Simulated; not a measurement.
# C8H10S: a spread of methods and bases

Aim: run C8H10S under a spread of inputs, and see what each costs and gives.

Program: an electronic-structure code, Gaussian basis. Level of theory: the settings change from run to run. These are calculated values, not measurements.

## 1. The geometry

The geometry comes from an earlier relaxation with PBE0-D4 in a triple-zeta def2 set; it is a stationary point, not always the lowest conformer.

SMILES `CSCc1ccccc1`, 19 atoms, charge 0, spin multiplicity 1.

Atoms are counted from 1 here; the program's logs count them from 0.

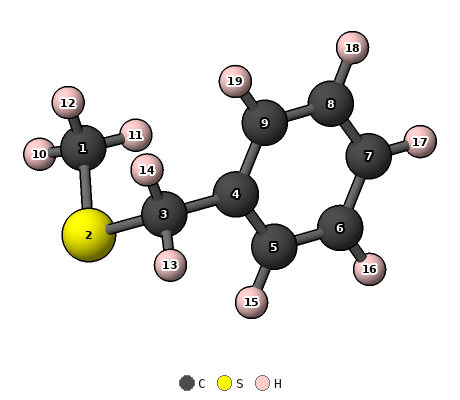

The structure; carbon dark grey, sulfur yellow, hydrogen pink; atoms are numbered from 1 in the order of the file.

## 2. r2SCAN0/6-31G

Options: atoms shaken by 0.03 Å.

in.yaml

```yaml
crystal:
  periodic: [false, false, false]
  atoms:
    - {symbol: C, position_ang: [1.255594, -0.723555, -2.358647]}
    - {symbol: S, position_ang: [2.320378, 0.359656, -1.349727]}
    - {symbol: C, position_ang: [1.824529, -0.140893, 0.313330]}
    - {symbol: C, position_ang: [0.394516, 0.087275, 0.641377]}
    - {symbol: C, position_ang: [-0.106568, 1.384985, 0.608417]}
    - {symbol: C, position_ang: [-1.533434, 1.587233, 0.895762]}
    - {symbol: C, position_ang: [-2.271718, 0.472344, 1.059788]}
    - {symbol: C, position_ang: [-1.810486, -0.796773, 1.044088]}
    - {symbol: C, position_ang: [-0.467456, -0.919460, 0.794652]}
    - {symbol: H, position_ang: [1.494211, -0.433051, -3.368551]}
    - {symbol: H, position_ang: [0.223980, -0.483283, -2.176481]}
    - {symbol: H, position_ang: [1.515264, -1.701142, -2.199673]}
    - {symbol: H, position_ang: [2.462803, 0.514022, 0.956012]}
    - {symbol: H, position_ang: [2.129250, -1.143626, 0.504798]}
    - {symbol: H, position_ang: [0.507248, 2.242676, 0.459353]}
    - {symbol: H, position_ang: [-1.902985, 2.578826, 0.912564]}
    - {symbol: H, position_ang: [-3.341577, 0.727211, 1.312796]}
    - {symbol: H, position_ang: [-2.402644, -1.629487, 1.239987]}
    - {symbol: H, position_ang: [-0.091225, -1.968487, 0.782321]}
basis:
  gaussian: {orbitals: 6-31G}
hamiltonian: {xc: {name: r2SCAN0}}
```

The run is started by

```bash
dft run in.yaml --threads 2 --pin off --events-out ev --progress --plain --max-ram 22528MiB --backend cpu
```

Standard output:

```text
Functional definition: r2SCAN0
  name "r2SCAN0"
  cite "Bursch, Neugebauer, Ehlert & Grimme, J. Chem. Phys. 156, 134105 (2022) doi:10.1063/5.0086040"
  cite "Furness, Kaplan, Ning, Perdew & Sun, J. Phys. Chem. Lett. 11, 8208 (2020) doi:10.1021/acs.jpclett.0c02405"
  cite "Furness, Kaplan, Ning, Perdew & Sun, J. Phys. Chem. Lett. 11, 9248 (2020) doi:10.1021/acs.jpclett.0c03077"
  parent r2scan
  parameter a = 0.25
  parameter k0 = 0.174
  parameter k1 = 0.065
  parameter a1 = 4.9479
  exchange = (1 - a)*r2scan_x(k0 = k0, k1 = k1, a1 = a1) + a*exact_x
  correlation = r2scan_c
1476 factors; integrals over basis functions are off by at most 2.4e-4 eV
mean field evaluation 1: about -19276.8845 eV, gradient 4.9e1 eV
mean field evaluation 2: about -19277.7142 eV, gradient 4.5e1 eV
mean field evaluation 4: about -19283.1807 eV, gradient 2.4e0 eV
mean field evaluation 8: about -19283.6607 eV, gradient 1.8e-1 eV
mean field evaluation 16: about -19283.6608 eV, gradient 1.7e-4 eV
mean field -19283.66083071 eV, -708.6614645937 hartree, gradient 2.6e-5 eV, S^2 0.000000; 0 other end points of the search recorded, 0 dependent functions left out
reference -19283.66083809 eV, -708.6614648652 hartree; 37, 37 occupied and 68, 68 virtual orbitals, 1476 factors
Total energy: -19283.66083809 eV, -708.6614648652 hartree
```

It took 5.5 s on 2 threads of AMD EPYC 7R13, shared host.

## 3. B97M-V/aug-cc-pVDZ

This run has coordinates scaled by 0.92.

in.yaml

```yaml
crystal:
  periodic: [false, false, false]
  atoms:
    - {symbol: C, position_ang: [1.167739, -0.637577, -2.154510]}
    - {symbol: S, position_ang: [2.149140, 0.344526, -1.260711]}
    - {symbol: C, position_ang: [1.687426, -0.108083, 0.275188]}
    - {symbol: C, position_ang: [0.351547, 0.098989, 0.539509]}
    - {symbol: C, position_ang: [-0.131326, 1.284952, 0.585224]}
    - {symbol: C, position_ang: [-1.368057, 1.473468, 0.820537]}
    - {symbol: C, position_ang: [-2.146448, 0.477040, 1.007918]}
    - {symbol: C, position_ang: [-1.676889, -0.706337, 0.958699]}
    - {symbol: C, position_ang: [-0.434685, -0.891668, 0.726077]}
    - {symbol: H, position_ang: [1.348176, -0.427258, -3.118576]}
    - {symbol: H, position_ang: [0.200236, -0.458218, -1.956605]}
    - {symbol: H, position_ang: [1.374740, -1.606773, -1.990525]}
    - {symbol: H, position_ang: [2.265669, 0.447914, 0.881383]}
    - {symbol: H, position_ang: [1.931884, -1.071864, 0.424095]}
    - {symbol: H, position_ang: [0.471667, 2.063245, 0.421376]}
    - {symbol: H, position_ang: [-1.729390, 2.402388, 0.857953]}
    - {symbol: H, position_ang: [-3.115478, 0.625464, 1.190428]}
    - {symbol: H, position_ang: [-2.277084, -1.490016, 1.101533]}
    - {symbol: H, position_ang: [-0.068849, -1.820202, 0.691026]}
basis:
  gaussian: {orbitals: aug-cc-pVDZ}
hamiltonian: {xc: {name: B97M-V}}
```

The run is started by

```bash
dft run in.yaml --threads 2 --pin off --events-out ev --progress --plain --max-ram 22528MiB --backend cuda --devices 0, --max-vram 18GiB
```

Standard output, shortened:

```text
Functional definition: B97M-V
  name "B97M-V"
  cite "Mardirossian & Head-Gordon, J. Chem. Phys. 142, 074111 (2015) doi:10.1063/1.4907719"
  cite "Becke, J. Chem. Phys. 107, 8554 (1997) doi:10.1063/1.475007"
  cite "Vydrov & Van Voorhis, J. Chem. Phys. 133, 244103 (2010) doi:10.1063/1.3521275"
  # Of w^i u^j: cxij and so on, Table III.
[...]
  gx(w, u) = cx00 + cx01*u + cx02*u^2 + (cx10 + cx11*u)*w
  gss(w, u) = css00 + css02*u^2 + css10*w + (css32*w^3 + css42*w^4)*u^2
  gos(w, u) = cos00 + cos01*u + cos03*u^3 + cos10*w + cos32*w^3*u^2
[...]
      + integral(e_c_pw_mod_opposite_spin*gos(b97_w_opposite, b97_u_opposite)) + vv10(b, c)
2810 factors; their error is unknown
[...]
mean field -19288.18552386 eV, -708.8277440002 hartree, gradient 2.5e-5 eV, S^2 0.000000; 0 other end points of the search recorded, 0 dependent functions left out
reference -19288.18571204 eV, -708.8277509158 hartree; 37, 37 occupied and 264, 264 virtual orbitals, 2810 factors
Total energy: -19288.18571204 eV, -708.8277509158 hartree
```

It took 3.9 s on 1 × H100 (card shared with other runs) with 2 threads of AMD EPYC 7R13, shared host.

## 4. B2GP-PLYP/def2-TZVP

Set apart from the defaults: atoms shaken by 0.15 Å, high accuracy.

in.yaml

```yaml
crystal:
  periodic: [false, false, false]
  atoms:
    - {symbol: C, position_ang: [1.170483, -0.882903, -2.291115]}
    - {symbol: S, position_ang: [2.299606, 0.333840, -1.634593]}
    - {symbol: C, position_ang: [1.941706, -0.005482, 0.033092]}
    - {symbol: C, position_ang: [0.679831, 0.108755, 0.549266]}
    - {symbol: C, position_ang: [-0.136438, 1.486828, 0.581487]}
    - {symbol: C, position_ang: [-1.467345, 1.408252, 1.067898]}
    - {symbol: C, position_ang: [-2.606456, 0.377116, 1.267931]}
    - {symbol: C, position_ang: [-1.942068, -0.817564, 1.009653]}
    - {symbol: C, position_ang: [-0.581912, -1.107660, 0.616776]}
    - {symbol: H, position_ang: [1.195196, -0.479027, -3.124188]}
    - {symbol: H, position_ang: [0.286345, -0.731714, -1.904791]}
    - {symbol: H, position_ang: [1.392024, -1.724097, -2.211569]}
    - {symbol: H, position_ang: [2.544450, 0.491269, 0.997449]}
    - {symbol: H, position_ang: [2.195825, -1.086165, 0.552294]}
    - {symbol: H, position_ang: [0.598792, 2.251721, 0.550501]}
    - {symbol: H, position_ang: [-1.945537, 2.582742, 0.719758]}
    - {symbol: H, position_ang: [-3.149665, 0.784045, 1.245088]}
    - {symbol: H, position_ang: [-2.386683, -1.448478, 1.187499]}
    - {symbol: H, position_ang: [-0.139257, -1.696458, 1.049131]}
basis:
  gaussian: {orbitals: def2-TZVP}
hamiltonian: {xc: {name: B2GP-PLYP}}
accuracy: high
output: {forces: true}
```

The command is unchanged.

Standard output, shortened:

```text
Functional definition: B2GP-PLYP
  name "B2GP-PLYP"
  cite "Karton, Tarnopolsky, Lamère, Schatz & Martin, J. Phys. Chem. A 112, 12868 (2008) doi:10.1021/jp801805p"
  cite "Becke, Phys. Rev. A 38, 3098 (1988) doi:10.1103/PhysRevA.38.3098"
  cite "Lee, Yang & Parr, Phys. Rev. B 37, 785 (1988) doi:10.1103/PhysRevB.37.785"
[...]
6427 factors; integrals over basis functions are off by at most 6.1e-8 eV
[...]
mean field -19245.10997664 eV, -707.2447468374 hartree, gradient 9.1e-8 eV, S^2 0.000000; 0 other end points of the search recorded, 0 dependent functions left out; unrestricted orbitals would lower it
13 core orbitals not correlated: weight in the atoms' cores, before any rotation towards them, 1.000 or more for the frozen orbitals, at most 0.000 for the correlated occupied ones
[...]
Atom 9 at     1.195196    -0.479027    -3.124188 Å, force    -0.412873     2.425786    -8.781278 eV/Å
Atom 10 at     0.286345    -0.731714    -1.904791 Å, force    -4.690623     0.880350     2.066706 eV/Å
Atom 11 at     1.392024    -1.724097    -2.211569 Å, force     4.194147   -13.206816     1.000160 eV/Å
Atom 12 at     2.544450     0.491269     0.997449 Å, force    -0.570435    -0.044235    -3.128831 eV/Å
Atom 13 at     2.195825    -1.086165     0.552294 Å, force     0.229876     1.463676    -2.402730 eV/Å
Atom 14 at     0.598792     2.251721     0.550501 Å, force    -0.562366     1.617985    -0.260028 eV/Å
Atom 15 at    -1.945537     2.582742     0.719758 Å, force     0.999332    -3.183755     1.872929 eV/Å
Atom 16 at    -3.149665     0.784045     1.245088 Å, force   -44.864217    30.082368    -0.974743 eV/Å
Atom 17 at    -2.386683    -1.448478     1.187499 Å, force   -13.790078   -21.188302     5.232412 eV/Å
Atom 18 at    -0.139257    -1.696458     1.049131 Å, force     7.627268   -13.057940     7.052070 eV/Å
Dipole moment:    -0.019272    -0.196064    -0.020973 e Å
```

Run time: 16 s. Hardware: 1 × H100 (card shared with other runs) with 2 threads of AMD EPYC 7R13, shared host; peak host memory 4.7 GiB.

Largest force 58.196 eV/Å, dipole 0.95 D.

## 5. r2SCAN0/def2-TZVP

Options: D3(BJ) with three-body dispersion.

in.yaml

```yaml
crystal:
  periodic: [false, false, false]
  atoms:
    - {symbol: C, position_ang: [1.269282, -0.693019, -2.341859]}
    - {symbol: S, position_ang: [2.336021, 0.374485, -1.370338]}
    - {symbol: C, position_ang: [1.834158, -0.117481, 0.299117]}
    - {symbol: C, position_ang: [0.382116, 0.107597, 0.586423]}
    - {symbol: C, position_ang: [-0.142745, 1.396687, 0.636113]}
    - {symbol: C, position_ang: [-1.487018, 1.601595, 0.891888]}
    - {symbol: C, position_ang: [-2.333096, 0.518522, 1.095564]}
    - {symbol: C, position_ang: [-1.822705, -0.767758, 1.042064]}
    - {symbol: C, position_ang: [-0.472483, -0.969205, 0.789214]}
    - {symbol: H, position_ang: [1.465409, -0.464411, -3.389756]}
    - {symbol: H, position_ang: [0.217648, -0.498063, -2.126745]}
    - {symbol: H, position_ang: [1.494283, -1.746493, -2.163614]}
    - {symbol: H, position_ang: [2.462683, 0.486864, 0.958025]}
    - {symbol: H, position_ang: [2.099873, -1.165070, 0.460973]}
    - {symbol: H, position_ang: [0.512682, 2.242658, 0.458017]}
    - {symbol: H, position_ang: [-1.879772, 2.611291, 0.932558]}
    - {symbol: H, position_ang: [-3.386389, 0.679852, 1.293943]}
    - {symbol: H, position_ang: [-2.475091, -1.619583, 1.197319]}
    - {symbol: H, position_ang: [-0.074836, -1.978480, 0.751116]}
basis:
  gaussian: {orbitals: def2-TZVP}
hamiltonian: {xc: {name: r2SCAN0}, dispersion: d3bjatm}
```

Launched as before.

Standard output, shortened:

```text
Functional definition: r2SCAN0
  name "r2SCAN0"
  cite "Bursch, Neugebauer, Ehlert & Grimme, J. Chem. Phys. 156, 134105 (2022) doi:10.1063/5.0086040"
  cite "Furness, Kaplan, Ning, Perdew & Sun, J. Phys. Chem. Lett. 11, 8208 (2020) doi:10.1021/acs.jpclett.0c02405"
  cite "Furness, Kaplan, Ning, Perdew & Sun, J. Phys. Chem. Lett. 11, 9248 (2020) doi:10.1021/acs.jpclett.0c03077"
  parent r2scan
[...]
2151 factors; their error is unknown
[...]
mean field -19291.19189093 eV, -708.9382259521 hartree, gradient 3.2e-5 eV, S^2 0.000000; 0 other end points of the search recorded, 0 dependent functions left out
reference -19291.19190268 eV, -708.9382263838 hartree; 37, 37 occupied and 308, 308 virtual orbitals, 2151 factors
Total energy: -19291.39414389 eV, -708.9456586113 hartree
```

Wall time 2.7 s (1 × H100 (card shared with other runs) with 2 threads of AMD EPYC 7R13, shared host).

## 6. BLYP/x2c-TZVPPall

Options: charge +1, multiplicity 2, D4 dispersion, the search for lower states set to off.

in.yaml: that of step 5 with these lines changed.

```diff
@@ -23,3 +23,6 @@
 basis:
-  gaussian: {orbitals: def2-TZVP}
-hamiltonian: {xc: {name: r2SCAN0}, dispersion: d3bjatm}
+  gaussian: {orbitals: x2c-TZVPPall}
+total_charge: 1
+magnetization: {spin_polarized: true, initial_magnetization: 1}
+hamiltonian: {xc: {name: BLYP}, dispersion: d4}
+scf: {lower_state_search: off}
```

Same command.

Standard output, shortened:

```text
Functional definition: BLYP
  name "BLYP"
  cite "Becke, Phys. Rev. A 38, 3098 (1988) doi:10.1103/PhysRevA.38.3098"
  cite "Lee, Yang & Parr, Phys. Rev. B 37, 785 (1988) doi:10.1103/PhysRevB.37.785"
[...]
2322 factors; their error is unknown
[...]
mean field -19319.20915680 eV, -709.9678414819 hartree, gradient 6.9e-6 eV, S^2 0.752726; 0 other end points of the search recorded, 0 dependent functions left out
reference -19319.20959859 eV, -709.9678577175 hartree; 37, 36 occupied and 393, 394 virtual orbitals, 2322 factors
Total energy: -19320.38334086 eV, -710.0109919506 hartree
Relativity: scalar
Checks for a lower state left out: stability, starts, cluster_reference, orbital_swaps, neighbouring_geometries, increment
```

Wall time 4.4 s (1 × H100 (card shared with other runs) with 2 threads of AMD EPYC 7R13, shared host).

⟨S²⟩ 0.753.

## 7. wB97M-V/aug-cc-pVDZ

Options: atoms shaken by 0.08 Å, a grid of angular degree 23, high accuracy.

in.yaml

```yaml
crystal:
  periodic: [false, false, false]
  atoms:
    - {symbol: C, position_ang: [1.059255, -0.684660, -2.497622]}
    - {symbol: S, position_ang: [2.398786, 0.235029, -1.432640]}
    - {symbol: C, position_ang: [1.827154, -0.079094, 0.235914]}
    - {symbol: C, position_ang: [0.219921, 0.167325, 0.634461]}
    - {symbol: C, position_ang: [-0.182950, 1.371808, 0.654815]}
    - {symbol: C, position_ang: [-1.634282, 1.521743, 0.882986]}
    - {symbol: C, position_ang: [-2.341785, 0.552705, 0.865745]}
    - {symbol: C, position_ang: [-1.840073, -0.727183, 0.936329]}
    - {symbol: C, position_ang: [-0.516091, -0.919740, 0.833307]}
    - {symbol: H, position_ang: [1.337557, -0.457279, -3.411394]}
    - {symbol: H, position_ang: [0.181528, -0.598934, -2.070483]}
    - {symbol: H, position_ang: [1.528498, -1.746001, -2.134854]}
    - {symbol: H, position_ang: [2.590886, 0.524083, 0.814038]}
    - {symbol: H, position_ang: [1.927212, -1.070561, 0.295660]}
    - {symbol: H, position_ang: [0.366636, 2.317827, 0.472972]}
    - {symbol: H, position_ang: [-1.855407, 2.576009, 0.852398]}
    - {symbol: H, position_ang: [-3.480099, 0.640394, 1.344930]}
    - {symbol: H, position_ang: [-2.518240, -1.518751, 1.180346]}
    - {symbol: H, position_ang: [-0.094677, -1.992045, 0.667781]}
basis:
  gaussian: {orbitals: aug-cc-pVDZ, final_grid: {core_spheres: 8, valence_spheres: 7, degree: 23}}
hamiltonian: {xc: {name: wB97M-V}}
accuracy: high
output: {forces: true}
```

Same command.

Standard output:

```text
Functional definition: wB97M-V
  name "wB97M-V"
  cite "Mardirossian & Head-Gordon, J. Chem. Phys. 144, 214110 (2016) doi:10.1063/1.4952647"
  cite "Becke, J. Chem. Phys. 107, 8554 (1997) doi:10.1063/1.475007"
  cite "Vydrov & Van Voorhis, J. Chem. Phys. 133, 244103 (2010) doi:10.1063/1.3521275"
  # Of w^i u^j: cxij and so on, Table III.
  parameter omega = 0.3/bohr
  parameter cx = 0.15
  parameter cx01 = 1.007
  parameter cx10 = 0.259
  parameter css00 = 0.443
  parameter css04 = -1.437
  parameter css10 = -4.535
  parameter css20 = -3.390
  parameter css43 = 4.278
  parameter cos00 = 1.000
  parameter cos10 = 1.358
  parameter cos20 = 2.924
  parameter cos21 = -8.812
  parameter cos60 = -1.390
  parameter cos61 = 9.142
  parameter b = 6.0
  parameter c = 0.01
  gx(w, u) = 1 - cx + cx01*u + cx10*w
  gss(w, u) = css00 + css04*u^4 + css10*w + css20*w^2 + css43*w^4*u^3
  gos(w, u) = cos00 + cos10*w + (cos20 + cos21*u)*w^2 + (cos60 + cos61*u)*w^6
  exchange = spin_sum(e_x_unif_sr(omega)*gx(b97_w, b97_u_x)) + cx*exact_x_sr(omega) + exact_x_lr(omega)
  correlation = spin_sum(e_c_pw_mod_same_spin*gss(b97_w, b97_u_same))
      + integral(e_c_pw_mod_opposite_spin*gos(b97_w_opposite, b97_u_opposite)) + vv10(b, c)
5764 factors; integrals over basis functions are off by at most 3.8e-9 eV
999 factors; integrals over basis functions are off by at most 2.6e-9 eV
mean field evaluation 1: about -19274.7698 eV, gradient 6.6e1 eV
mean field evaluation 2: about -19278.3080 eV, gradient 5.6e1 eV
mean field evaluation 4: about -19286.0532 eV, gradient 2.4e0 eV
mean field evaluation 8: about -19286.2434 eV, gradient 1.9e-1 eV
mean field evaluation 16: about -19286.2436 eV, gradient 6.1e-4 eV
mean field -19286.24364929 eV, -708.7563814260 hartree, gradient 8.7e-8 eV, S^2 0.000000; 0 other end points of the search recorded, 0 dependent functions left out
the calculation of the forces begins
reference -19286.24366374 eV, -708.7563819568 hartree; 37, 37 occupied and 264, 264 virtual orbitals, 5764 factors
Total energy: -19286.24366374 eV, -708.7563819568 hartree
Atom 0 at     1.059255    -0.684660    -2.497622 Å, force     7.058749    -4.160664     5.801741 eV/Å
Atom 1 at     2.398786     0.235029    -1.432640 Å, force    -1.203801     1.078330    -1.548166 eV/Å
Atom 2 at     1.827154    -0.079094     0.235914 Å, force    -2.096251     3.908123     0.585808 eV/Å
Atom 3 at     0.219921     0.167325     0.634461 Å, force     9.688457    -2.160608    -2.133642 eV/Å
Atom 4 at    -0.182950     1.371808     0.654815 Å, force    -4.552219     6.346884     0.478592 eV/Å
Atom 5 at    -1.634282     1.521743     0.882986 Å, force    10.640513    11.760992    -1.593649 eV/Å
Atom 6 at    -2.341785     0.552705     0.865745 Å, force   -12.237082    -8.903709     3.503440 eV/Å
Atom 7 at    -1.840073    -0.727183     0.936329 Å, force    -0.975149    -1.672641     0.384190 eV/Å
Atom 8 at    -0.516091    -0.919740     0.833307 Å, force    -0.668633    -5.459175    -0.737326 eV/Å
Atom 9 at     1.337557    -0.457279    -3.411394 Å, force     0.648842     1.075899    -5.006146 eV/Å
Atom 10 at     0.181528    -0.598934    -2.070483 Å, force    -5.018967     0.994058     1.606072 eV/Å
Atom 11 at     1.528498    -1.746001    -2.134854 Å, force    -1.707434     1.829160    -1.650059 eV/Å
Atom 12 at     2.590886     0.524083     0.814038 Å, force    -1.067590    -0.824663     0.001107 eV/Å
Atom 13 at     1.927212    -1.070561     0.295660 Å, force     0.867270    -4.310449     1.186000 eV/Å
Atom 14 at     0.366636     2.317827     0.472972 Å, force     0.134617    -0.926487     0.126072 eV/Å
Atom 15 at    -1.855407     2.576009     0.852398 Å, force    -1.087848     0.317649     0.437623 eV/Å
Atom 16 at    -3.480099     0.640394     1.344930 Å, force     2.502553    -0.085851    -2.007314 eV/Å
Atom 17 at    -2.518240    -1.518751     1.180346 Å, force    -0.367328    -0.712794    -0.188080 eV/Å
Atom 18 at    -0.094677    -1.992045     0.667781 Å, force    -0.558698     1.905945     0.753737 eV/Å
Dipole moment:    -0.284337    -0.147557     0.114366 e Å
```

It took 11 s on 1 × H100 (card shared with other runs) with 2 threads of AMD EPYC 7R13, shared host; peak host memory 1.4 GiB.

Largest force 15.940 eV/Å, dipole 1.63 D.

## 8. r2SCAN50/def2-TZVPD

This run has charge -1, multiplicity 2, restricted open-shell orbitals, D4 dispersion.

in.yaml

```yaml
crystal:
  periodic: [false, false, false]
  atoms:
    - {symbol: C, position_ang: [1.269282, -0.693019, -2.341859]}
    - {symbol: S, position_ang: [2.336021, 0.374485, -1.370338]}
    - {symbol: C, position_ang: [1.834158, -0.117481, 0.299117]}
    - {symbol: C, position_ang: [0.382116, 0.107597, 0.586423]}
    - {symbol: C, position_ang: [-0.142745, 1.396687, 0.636113]}
    - {symbol: C, position_ang: [-1.487018, 1.601595, 0.891888]}
    - {symbol: C, position_ang: [-2.333096, 0.518522, 1.095564]}
    - {symbol: C, position_ang: [-1.822705, -0.767758, 1.042064]}
    - {symbol: C, position_ang: [-0.472483, -0.969205, 0.789214]}
    - {symbol: H, position_ang: [1.465409, -0.464411, -3.389756]}
    - {symbol: H, position_ang: [0.217648, -0.498063, -2.126745]}
    - {symbol: H, position_ang: [1.494283, -1.746493, -2.163614]}
    - {symbol: H, position_ang: [2.462683, 0.486864, 0.958025]}
    - {symbol: H, position_ang: [2.099873, -1.165070, 0.460973]}
    - {symbol: H, position_ang: [0.512682, 2.242658, 0.458017]}
    - {symbol: H, position_ang: [-1.879772, 2.611291, 0.932558]}
    - {symbol: H, position_ang: [-3.386389, 0.679852, 1.293943]}
    - {symbol: H, position_ang: [-2.475091, -1.619583, 1.197319]}
    - {symbol: H, position_ang: [-0.074836, -1.978480, 0.751116]}
basis:
  gaussian: {orbitals: def2-TZVPD}
total_charge: -1
magnetization: {spin_polarized: false, initial_magnetization: 1}
hamiltonian: {xc: {name: r2SCAN50}, dispersion: d4}
```

The command is unchanged.

Standard output, shortened:

```text
Functional definition: r2SCAN50
  name "r2SCAN50"
  cite "Bursch, Neugebauer, Ehlert & Grimme, J. Chem. Phys. 156, 134105 (2022) doi:10.1063/5.0086040"
  cite "Furness, Kaplan, Ning, Perdew & Sun, J. Phys. Chem. Lett. 11, 8208 (2020) doi:10.1021/acs.jpclett.0c02405"
  cite "Furness, Kaplan, Ning, Perdew & Sun, J. Phys. Chem. Lett. 11, 9248 (2020) doi:10.1021/acs.jpclett.0c03077"
  parent r2scan
[...]
2687 factors; their error is unknown
[...]
mean field -19289.38796732 eV, -708.8719329822 hartree, gradient 8.5e-6 eV, S^2 0.750000; 9 other end points of the search recorded, 0 dependent functions left out
reference -19289.38798941 eV, -708.8719337941 hartree; 38, 37 occupied and 394, 395 virtual orbitals, 2687 factors
Total energy: -19289.60866406 eV, -708.8800434378 hartree
```

It took 18 s on 1 × H100 (card shared with other runs) with 2 threads of AMD EPYC 7R13, shared host; peak host memory 1.2 GiB.

(Continued in part 2 of 2.)
